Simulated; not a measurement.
# HfO$_{2}$: 6 runs along one coordinate

System: HfO$_{2}$ (Fm-3m, 3 atoms in the cell).
Method: Kohn-Sham DFT of a periodic cell, PBE, NC, no spin polarisation.

The 6 runs differ only in the geometry, by an even scaling of the cell at fixed fractional positions. The structure derives from an entry of the Crystallography Open Database.

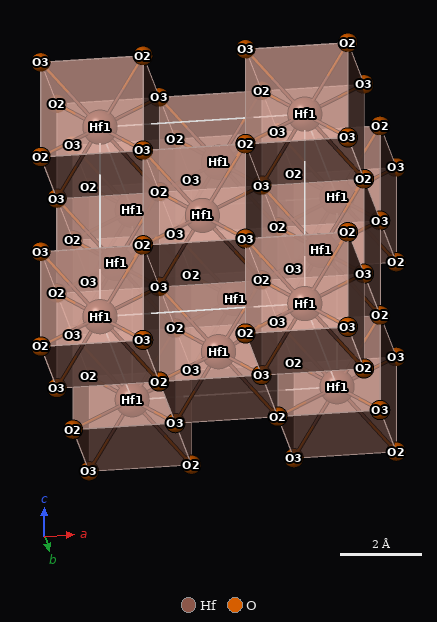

Figure 1. The structure of run 4 (polyhedral view of the cell 4 times as large as that of the calculation, set on its symmetry axes, seen at an oblique angle; polyhedra are completed across the faces of the cell; atoms are numbered from 1 in the order of the input).

**Input of run 4**
```yaml
crystal:
  lattice:
    - [0.0, 2.5744375797, 2.5744375797]
    - [2.5744375797, 0.0, 2.5744375797]
    - [2.5744375797, 2.5744375797, 0.0]
  atoms:
    - { symbol: Hf, position: [0.0, 0.0, 0.0] }
    - { symbol: O, position: [0.75, 0.75, 0.75] }
    - { symbol: O, position: [0.25, 0.25, 0.25] }
hamiltonian:
  xc: pbe
  pseudopotentials: { kind: nc }
kpoints:
  mp_grid: { grid: [9, 9, 9] }
scf:
  occupations: { method: fermi_dirac, width: 0.05 }
output:
  forces: true
  stress: true
  eigenvalues: true
```

Command:
```bash
dft run input.yaml --threads 2 --pin off --max-ram 5120MiB --backend cpu --events-out ev --progress --plain --runs-dir out
```

Run 5 differs from it as follows:
```diff
-    - [0.0, 2.5744375797, 2.5744375797]
-    - [2.5744375797, 0.0, 2.5744375797]
-    - [2.5744375797, 2.5744375797, 0.0]
+    - [0.0, 2.5911551753, 2.5911551753]
+    - [2.5911551753, 0.0, 2.5911551753]
+    - [2.5911551753, 2.5911551753, 0.0]
```

**Results, with one run withheld**

```tsv
run	volume per atom (Å³)	free energy per atom, from the lowest run given (meV)	pressure (GPa)	gap on the mesh (eV)
1	10.483	22.54	14.13	3.99
2	10.929	0.00	2.47	3.88
3	11.152	0.08	−2.50	3.82
4	11.375	6.73	−6.97	3.77
5	11.598	?	?	?
6	11.821	37.16	−14.62	3.67
```

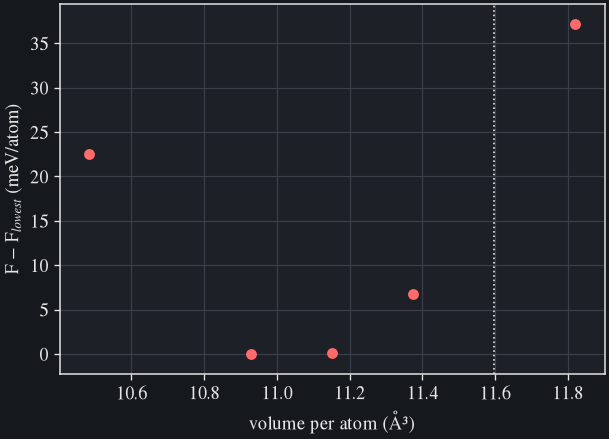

Figure 2. Free energy per atom of the runs given; the dotted line marks run 5.

What should run 5 give?

A cubic polynomial in V^(−2/3) (the Birch–Murnaghan form), fitted to the 5 runs given, misses them by under 0.01 meV per atom. With x = V^(−2/3) − 0.20052 Å⁻², it reads F = −0.1392 − 1133.4 x + 4.6802e+05 x² + 2.6596e+05 x³ (meV per atom). At run 5 it gives 19.28 meV per atom, and the run itself gives 19.29. The slope of the fit gives a pressure −dF/dV of −11.00 GPa there, and the run prints −11.00 GPa. The fit has its minimum at 11.037 Å³ per atom, where V d²F/dV² gives 246 GPa: the bulk modulus at this level, since symmetry fixes the shape and the positions. The gap on the mesh goes, without turning, from 3.99 eV in run 1 to 3.67 eV in run 6; run 5 has 3.72 eV. These are gaps of this functional on this mesh, which can miss the band edges; they aren't the measured gap.

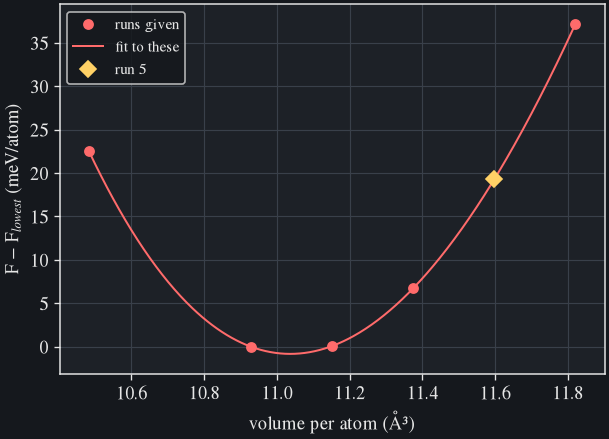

Figure 3. The fit and the withheld run.

**Output, shortened to warnings, some set-up lines, iterations and results (run 5)**
```
Basis set: ecut = 1240 eV, 3479 PW (Γ), exchange–correlation on 90×90×90 points (8 copies of the dense FFT grid, shifted against one another)
Symmetry: 48 space group operations
k-points: 35 of 729
Initial density: superposition of atomic densities (chi_scale 0.1, normalization cell, long waves kept (reshape's long-wave potential 0.00 eV rms))
[...]
SCF iter   1: F=—  HF=-8174.430047 eV  |F-HF|=—  |Δ(HF+E_count)|=         —  Δρ=1.09e-1  dr2=2.97e0  ethr=3.10e-3  ⟨swp⟩=6.2  Hψ=3557  notcnv=0
SCF iter   2: F=—  HF=-8173.655300 eV  |F-HF|=—  |Δ(HF+E_count)|=   7.75e-1  Δρ=5.15e-2  dr2=8.78e-1  ethr=3.10e-3  ⟨swp⟩=3.1  Hψ=2033  notcnv=0
SCF iter   3: F=—  HF=-8173.483853 eV  |F-HF|=—  |Δ(HF+E_count)|=   1.71e-1  Δρ=2.67e-2  dr2=1.05e-1  ethr=2.31e-3  ⟨swp⟩=3.0  Hψ=1600  notcnv=0
SCF iter   4: F=—  HF=-8173.478462 eV  |F-HF|=—  |Δ(HF+E_count)|=   5.39e-3  Δρ=9.82e-3  dr2=1.38e-2  ethr=2.76e-4  ⟨swp⟩=2.5  Hψ=1417  notcnv=0
SCF iter   5: F=—  HF=-8173.480639 eV  |F-HF|=—  |Δ(HF+E_count)|=   2.18e-3  Δρ=1.53e-3  dr2=3.51e-4  ethr=3.62e-5  ⟨swp⟩=2.1  Hψ=1154  notcnv=0
SCF iter   6: F=—  HF=-8173.480812 eV  |F-HF|=—  |Δ(HF+E_count)|=   1.73e-4  Δρ=1.96e-4  dr2=7.27e-6  ethr=9.24e-7  ⟨swp⟩=2.6  Hψ=1462  notcnv=0
SCF iter   7: F=—  HF=-8173.480986 eV  |F-HF|=—  |Δ(HF+E_count)|=   1.74e-4  Δρ=6.24e-5  dr2=1.23e-6  ethr=1.91e-8  ⟨swp⟩=2.3  Hψ=1404  notcnv=0
SCF iter   8: F=-8173.480986 eV  HF=-8173.480986 eV  |F-HF|=5.52e-8  |Δ(HF+E_count)|=   2.49e-7  Δρ=1.34e-5  dr2=6.41e-8  ethr=2.63e-10  ⟨swp⟩=5.7  Hψ=4681  notcnv=0
SCF 1 converged in 8 iterations: F = -8173.480986 eV  dr2 = 6.41e-8
SCF converged after 8 iterations
Free energy (F): -8173.480986 eV
Harris-Foulkes:  -8173.480986 eV  (|F-HF|=5.52e-8)
Internal energy: -8173.480986 eV  (E = F + TS)
E sigma→0 (E₀):  -8173.480986 eV
Fermi energy:    17.183274 eV
--- Per-component energies (eV) ---
  E_band       = 22.125243
  E_kinetic    = 4427.996169
  E_local      = -6631.976846  (includes V_loc(G=0)·N_el)
  E_nonlocal   = -1443.852496
  E_hartree    = 2324.327989
  E_xc         = -1281.151056
  E_vxc        = -978.689209  (∫ρ·V_xc dr)
  E_ewald      = -5568.824745
  E_smearing   = -0.000000  (= −TS)
  E_closure    = -0.000000  (closes the sum)
  Σ components = -8173.480986   (vs F -8173.480986, Δ=0.00e0)
--- Forces (eV/Å), atoms counted from 1 ---
  atom   1  Hf    -0.00000000     0.00000000    -0.00000000
  atom   2  O      0.00000000     0.00000000    -0.00000000
  atom   3  O      0.00000000     0.00000000    -0.00000000
  max |Σ_I F_I| component: 1.62e-17 eV/Å
--- Stress (GPa, compression-positive) ---
      -10.995729       0.000000      -0.000000
       -0.000000     -10.995729       0.000000
        0.000000       0.000000     -10.995729
  P = ⅓ Tr σ = -10.9957 GPa (-109.957 kbar)
```

Notes: Spin–orbit coupling is left out, which matters for Hf.

Cost: 6 timed runs behind this (PBE single point; inputs of 3 atoms) needed 2.6 to 3.7 s of wall time each (median 3.1 s), on 2 threads of AMD EPYC 7B13 (Zen 3). The hosts were shared, so the times are rough. The program was a development build.
